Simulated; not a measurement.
# The substitutional impurity N_F in LiF (Fm-3m) at charge −1, part 2 of 2

One charge state (−1) of a substitutional impurity in LiF (Fm-3m), run in a cell of 54 host atoms with 1 F taken out and 1 N put in.

Plane-wave PAW DFT, PBEsol; relaxation and single points of a defect supercell at fixed charge in a uniform background.

So far: Starting point; Relaxation, PBEsol.

## Step 2: Relaxation, PBEsol (continued)

Level of this step: plane-wave PAW DFT, PBEsol; relaxation of all atoms of a defect supercell at fixed charge in a uniform background; PAW set soft_1.

The steps of the relaxation:

```csv
step,energy less that of the first step (eV),largest force component (eV/Å)
1,0.0000,1.0372
2,-0.6963,0.4976
3,-0.9580,0.1099
4,-0.9668,0.0567
5,-0.9699,0.0140
6,-0.9703,0.0098
```

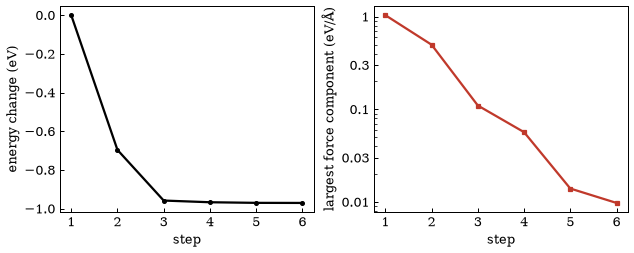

Energy and largest force along the relaxation.

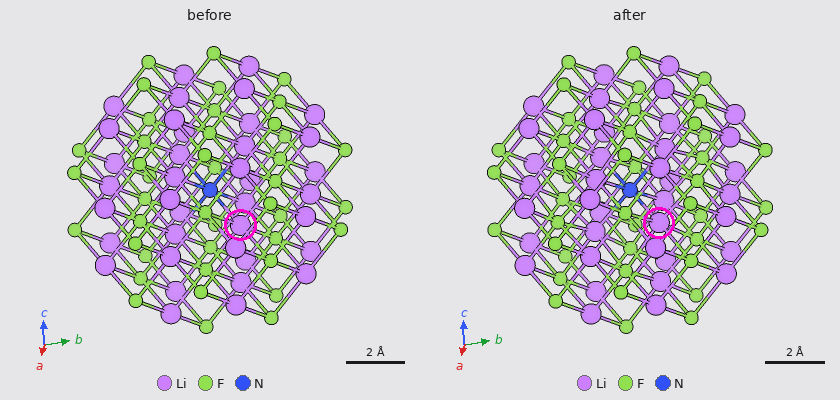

Before and after: the atoms that start within 5 Å of the centre. Li51, which moves most, is ringed if it is among them.

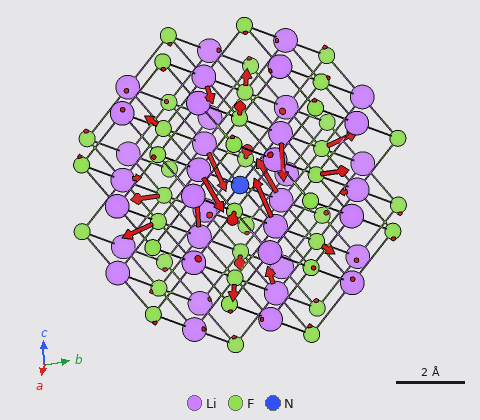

Displacements in the relaxation from the typed sites near the centre, exaggerated, the mean shift taken out; the longest in the cell stands for 0.11 Å.

The atoms that moved most (Å, from the sites as typed, ahead of the random displacement, the mean shift of all atoms taken out):

```csv
atom,dx,dy,dz,length
Li51,0.052,0.058,-0.075,0.108
Li29,-0.051,-0.059,0.074,0.107
Li33,0.044,0.076,-0.056,0.105
Li47,-0.044,-0.075,0.057,0.104
Li35,-0.076,-0.044,0.048,0.100
Li45,0.075,0.044,-0.048,0.099
F40,-0.064,0.064,0.001,0.090
F16,0.063,-0.063,-0.001,0.089
```

The largest force component ends at 0.0098 eV/Å, within the tolerance of 0.02 eV/Å. The energy fell by 0.97 eV, counted from the randomly displaced start.

Neighbours of N28 at the end:

```csv
atom,distance (Å)
Li45,1.929
Li47,1.929
Li33,1.929
Li35,1.929
Li29,1.930
Li51,1.931
F24,2.873
F32,2.874
F12,2.879
F44,2.879
F26,2.885
F30,2.885
F46,2.921
F10,2.921
F22,2.922
F34,2.922
```

## Step 3: Single point

Defect states can disperse in a cell of this size, so the energy is taken again at a 2×2×2 shifted mesh, on the relaxed structure. This run also reports how far each state near the gap is spread, and the spin density at the nuclei.

The sampling is now a 2×2×2 shifted mesh.

File qm1_M1.point/input.yaml:

```yaml
crystal:
  checkpoint: "../qm1_M1.relax.run"
  host: checkpoint
total_charge: -1
basis:
  ecutwfc: 420
  xc_grid: 2
hamiltonian:
  xc: pbesol
  pseudopotentials: { kind: paw, paw: { folder: soft_1 }, xc_functional: pbe }
kpoints:
  mp_grid: { grid: [2, 2, 2], shift: [0.5, 0.5, 0.5] }
magnetization:
  spin_polarized: true
  initial_magnetization: 1
  spin_locking: { lock_magnetization: hard }
scf:
  occupations: { method: fermi_dirac, width: 0.01 }
  max_iter: 60
output:
  forces: true
  eigenvalues: true
  charged_corrections:
    epsilon: 2.09
    static_epsilon: 9.46
    defect_position: [0.5, 0.5, 0.5]
  eigenstates: { localisation: true }
  populations: true
  efg: {}
checkpoint:
  read: "../qm1_M1.relax.run"
  write: "../qm1_M1.point.run"
  compress: false
  write_wavefunctions: false
  write_every: 100000
```

The run is started by

```console
$ dft run input.yaml --threads 4 --pin off --max-ram 7536MiB --backend cpu --events-out ev --progress --plain --runs-dir out
```

Numbers of over 12 decimals in the logs are rounded to 6 here.

The log of the run:

```text
[...]
crystal.checkpoint: the structure is that of <dir>, a `relax` run, at its step 6: its result, under pbesol at a charge of -1 e; 54 atoms read, 0 with a starting moment; crystal.structure_sha256 for this input is
[...]
Crystal: 54 atoms, lattice volume = 434.138 Å³
Basis set: ecut = 420 eV, 8441 PW (Γ), exchange–correlation on 120×120×120 points (8 copies of the dense FFT grid, shifted against one another)
Bands: 189, of which v1, the nominal top of the filled ones, is band 135 counted from 1 (134 counted from 0)
Symmetry: 1 space group operations
[...]
k-points: 4 of 8 (time reversal used)
[...]
Stability of the state it starts from, as read at its close in the collinear treatment: not read negative (Ritz values of 1 − χ₀K, real part plus size of imaginary part, from 0.33 to 0.86, by its mixing steps under no symmetry); [...]
Starting moments: Σ|m| = 1 μB on 54 of 54 sites; this step starts from the density that it was given
[...]
iter 1 solved again at ethr=1.22e-6 eV; its pass at ethr=3.10e-3 eV (dr2=3.29e-3 eV) is discarded
[...]
SCF iter   9: F=-26743.710129 eV  HF=-26743.710129 eV  |F-HF|=4.26e-10  |Δ(HF+E_count)|=   2.76e-8  Δρ=7.38e-7 (↑2.66e-7 ↓7.38e-7)  dr2=1.58e-9  dr2_m=6.25e-10  M=1.000 μB ∫|m|=1.081 μB  ethr=3.72e-11  ⟨swp⟩=3.0  Hψ=3272  notcnv=0
SCF 1 converged in 9 iterations: F = -26743.710129 eV  dr2 = 1.58e-9
[...]
SCF converged after 9 iterations
[...]
Magnetization: 1.0000 μB (135.0000 up, 134.0000 down)
Absolute magnetization: 1.0789 μB (∫|ρ↑−ρ↓|, with the PAW one-centre terms)
[...]
Per-site moments (μB) at R_I (Å): [(5.838252927831056e-6, 0.822528), (8.388064297117048e-5, 0.823522), (-3.117833760898177e-5, 0.799526), [... 51 left out ...]
Free energy (F): -26743.710129 eV
[...]
Internal energy: -26743.710129 eV  (E = F + TS)
E sigma→0 (E₀):  -26743.710129 eV
Fermi energy:    5.906736 (↑ 7.717687, ↓ 5.906736) eV
[...]
--- Forces (eV/Å), atoms counted from 1 ---
  atom   1  Li     0.00009507     0.00126521    -0.00139615
  atom   2  F      0.00278393    -0.00033756    -0.00355250
  [... 21 atoms left out ...]
  atom  24  F     -0.00257487     0.00468187     0.00251617
  [... 3 atoms left out ...]
  atom  28  N      0.00123392    -0.00071758     0.00164775
  atom  29  Li     0.00281829     0.01426242    -0.00621365
  [... 2 atoms left out ...]
  atom  32  F      0.00488025    -0.00527410    -0.00159073
  atom  33  Li     0.00979528    -0.01543251     0.00990156
  [... 1 atom left out ...]
  atom  35  Li     0.01628220    -0.00944494     0.00187881
  [... 8 atoms left out ...]
  atom  44  F      0.00154128     0.00340532    -0.00800498
  atom  45  Li    -0.01386331     0.01106805    -0.00157603
  [... 1 atom left out ...]
  atom  47  Li    -0.01119975     0.01318981    -0.01205287
  [... 3 atoms left out ...]
  atom  51  Li    -0.00515542    -0.01404521     0.00686335
  [... 3 atoms left out ...]
  max |Σ_I F_I| component: 2.96e-7 eV/Å
--- PAW observables at the nuclei: V_zz in 10²¹ V/m², potentials from the cell's mean, atoms counted from 1 ---
  [... 46 lines on atoms farther from the defect left out ...]
  atom  24  F  V_zz =    -0.443772   η = 0.8393   by run symmetry: allowed
            electrostatic potential = -734.769287 V   contact ρ = 3115.041531 e/Å³   contact ρ_s (e/Å³): all electrons +0.094866, valence +0.117471
  [... 6 lines on atoms farther from the defect left out ...]
  atom  28  N  V_zz =   +14.229050   η = 0.0023   by run symmetry: allowed
[...]
atom  29  Li V_zz =    -0.268835   η = 0.2060   by run symmetry: allowed
[...]
atom  32  F  V_zz =    -0.440376   η = 0.8432   by run symmetry: allowed
[...]
atom  33  Li V_zz =    -0.277071   η = 0.2001   by run symmetry: allowed
[...]
atom  35  Li V_zz =    -0.285538   η = 0.1974   by run symmetry: allowed
[...]
atom  44  F  V_zz =    -0.512764   η = 0.7261   by run symmetry: allowed
[...]
atom  45  Li V_zz =    -0.286060   η = 0.1973   by run symmetry: allowed
[...]
atom  47  Li V_zz =    -0.277457   η = 0.1998   by run symmetry: allowed
[...]
atom  51  Li V_zz =    -0.268369   η = 0.2057   by run symmetry: allowed
[...]
--- Charged-cell corrections in eV (Makov–Payne, q = -1.000 e, ε = 2.090 of the electrons, 9.460 with the ions) ---
[...]
E_corr1          = +1.314032  (monopole, q²α_M/2εL)
  F Makov-Payne    = n/a  (the rows are of the electrons' constant alone; dft place-levels tells what screens the charge)
[...]
--- Band table (eV; the first three rows and the last of 8) ---
[...]
[... further k-points left out ...]
--- Löwdin populations: 54 sites ---
  site symbol       q [e]    m [muB]
     0     Li      2.2251     0.0000
     1      F      7.7228     0.0001
  [... 21 atoms left out ...]
    23      F      7.7188     0.0080
  [... 3 atoms left out ...]
    27      N      6.3349     0.9323
    28     Li      2.2467     0.0033
  [... 2 atoms left out ...]
    31      F      7.7188     0.0080
    32     Li      2.2476     0.0026
  [... 1 atom left out ...]
    34     Li      2.2486     0.0018
  [... 8 atoms left out ...]
    43      F      7.7192     0.0074
    44     Li      2.2487     0.0018
  [... 1 atom left out ...]
    46     Li      2.2476     0.0026
  [... 3 atoms left out ...]
    50     Li      2.2467     0.0033
  [... 3 atoms left out ...]
  spilling = 0.006379 (of n_electrons = 269.000000)
```

It took 70 s on 4 threads of Arm Neoverse V1, shared host; peak memory 1.9 GiB.

The column dr2 measures how far the density is from self-consistency, as an energy; F and HF (Harris–Foulkes) agree once it is small.

Under PBEsol at a 2×2×2 shifted mesh the largest force component on this structure is 0.02 eV/Å.

From eigenstates.tsv, first k-point; energies on the run's zero. The participation number counts the atoms that a state is spread over, of 54; bands count from 0.

```csv
spin,band,energy (eV),occupation,participation,largest share on,share
down,128,0.816,1.00,19.7,F30,0.09
down,129,0.826,1.00,20.3,F44,0.07
down,130,0.874,1.00,27.0,F50,0.04
down,131,0.891,1.00,26.2,F26,0.06
down,132,5.584,1.00,2.2,N28,0.67
down,133,5.639,1.00,2.1,N28,0.67
down,134,6.254,0.00,2.2,N28,0.67
down,135,10.261,0.00,51.0,Li1,0.03
down,136,11.294,0.00,51.4,Li1,0.03
down,137,11.637,0.00,48.4,F2,0.03
down,138,11.735,0.00,43.1,F38,0.04
up,129,0.822,1.00,20.9,F2,0.07
up,130,0.869,1.00,26.4,F50,0.05
up,131,0.888,1.00,26.3,F26,0.06
up,132,4.093,1.00,2.0,N28,0.71
up,133,5.128,1.00,2.1,N28,0.69
up,134,5.181,1.00,2.1,N28,0.69
up,135,10.254,0.00,51.2,Li1,0.03
up,136,11.285,0.00,51.7,Li1,0.03
up,137,11.625,0.00,48.9,F2,0.03
up,138,11.723,0.00,44.7,F6,0.05
up,139,11.729,0.00,43.4,F42,0.04
```

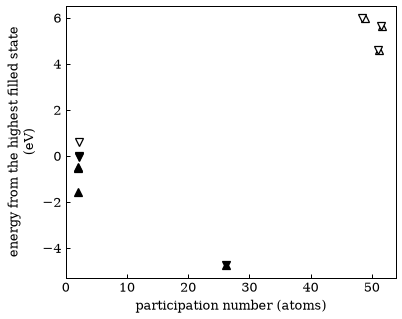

States next to the filling edge at the first k-point: energy against spread. Filled marks are occupied, open marks empty; triangles up and down are the spins.

Under PBEsol at the first k-point of a 2×2×2 shifted mesh, the highest filled state is spin down, spread over 2 of 54 atoms, and the lowest empty one, 0.62 eV above it, is spin down, spread over 2 of 54 atoms.

Valence electrons by atom (Löwdin), nearest atoms first, with the excess over far atoms of the same element, which can also hold differences between inequivalent host sites (the log counts sites from 0):

```csv
atom,distance from the centre (Å),electrons,excess
N28,0.00,6.335,-
Li45,1.93,2.249,0.024
Li47,1.93,2.248,0.023
Li51,1.93,2.247,0.022
Li33,1.93,2.248,0.023
Li35,1.93,2.249,0.024
Li29,1.93,2.247,0.022
F24,2.87,7.719,-0.003
```

The largest moments in the atoms' spheres: N28 0.60, F24 0.01, F32 0.01, F44 0.01, F12 0.01, Li29 0.01 μB.

Contact couplings A = (2/3) μ0 ge μB gN μN ρs / (2S h), for each element's most abundant magnetic isotope:

```csv
atom,isotope,distance from the centre (Å),contact spin density (e/Å³),A (MHz)
F24,19F,2.87,0.0949,59.1
F32,19F,2.87,0.0945,58.9
F44,19F,2.88,0.0855,53.3
F12,19F,2.88,0.0854,53.2
F26,19F,2.88,0.0785,48.9
F30,19F,2.89,0.0785,48.9
F10,19F,2.92,-0.0266,-16.6
F46,19F,2.92,-0.0266,-16.6
F40,19F,2.92,-0.0265,-16.5
F22,19F,2.92,-0.0264,-16.5
```

From the caveats of place-levels on the PBEsol run of this state at a 2×2×2 shifted mesh, each cut to its opening words:

- charge −1 (1 μB): its alignment with the host at atomic sites is doubtful: the cell is too small to show whether the defect's potential has decayed: take a larger one

## Step 4: What came out

| Property | Result |
| --- | --- |
| charge | −1 |
| total moment | 1.00 μB, locked in the input |
| energy gained in the first finished relaxation of this state as set up | 0.97 eV, from the randomly displaced start |
| largest displacement from the ideal sites | 0.11 Å |
| neighbours of N28 | Li 1.93, Li 1.93, Li 1.93, Li 1.93, Li 1.93, Li 1.93 Å |
| correction by place-levels, image charge and alignment (PBEsol) | 0.30 eV |
| move of N28 off its site | 0.00 Å |
| highest filled state at the first k-point | spin down, spread over 2 of 54 atoms |
| lowest empty state at the first k-point | 0.62 eV above it, spin down, spread over 2 of 54 atoms |
| largest moment in an atom's sphere | 0.60 μB on N28 |
| largest contact hyperfine coupling | 59 MHz (19F, F24) |

In words: At charge −1 the cell relaxes by 0.97 eV from its start (a figure that depends in part on that start) in its first finished relaxation; after the last one (PBEsol) atoms stand up to 0.11 Å from the ideal sites; at the first k-point the highest filled state is spread over 2 of 54 atoms and the lowest empty one lies 0.62 eV above it. place-levels (PBEsol) holds charge −1 at 1 μB, and puts (0/−1) at 4.54 eV and (−1/−2) at 6.40 eV above the valence top, with a gap of 9.06 eV. The energy fell by 0.970 eV from the randomly displaced start; against the sites as typed, Li51 ends farthest off, by 0.11 Å, once the mean shift is taken out. Against a neutral run at the same places, place-levels reads the difference in charge as narrow (0.92 Å where it is widest against the cell, wide from 1.20 Å); the carrier so read can be that of either run. What this leaves open: the images are only 8.5 Å apart; PBEsol makes the gap too small and tends to spread out bound carriers.

[Logs are printed without paths, hosts, clocks, repeated set-up lines and the standing remarks that a program may print on its own settings, such as how far it seeks lower states.]

[Hosts, paths, dates, database ids (printed as entryN), source tags and the programs' standing remarks are cut or masked in the printed files.]

[A defect's name tells the site on which it was built; relaxed atoms can leave that site.]

[For some hosts the program warned that the k-mesh of the response run may be too coarse for force constants and the static dielectric constant; such warnings are not shown here.]
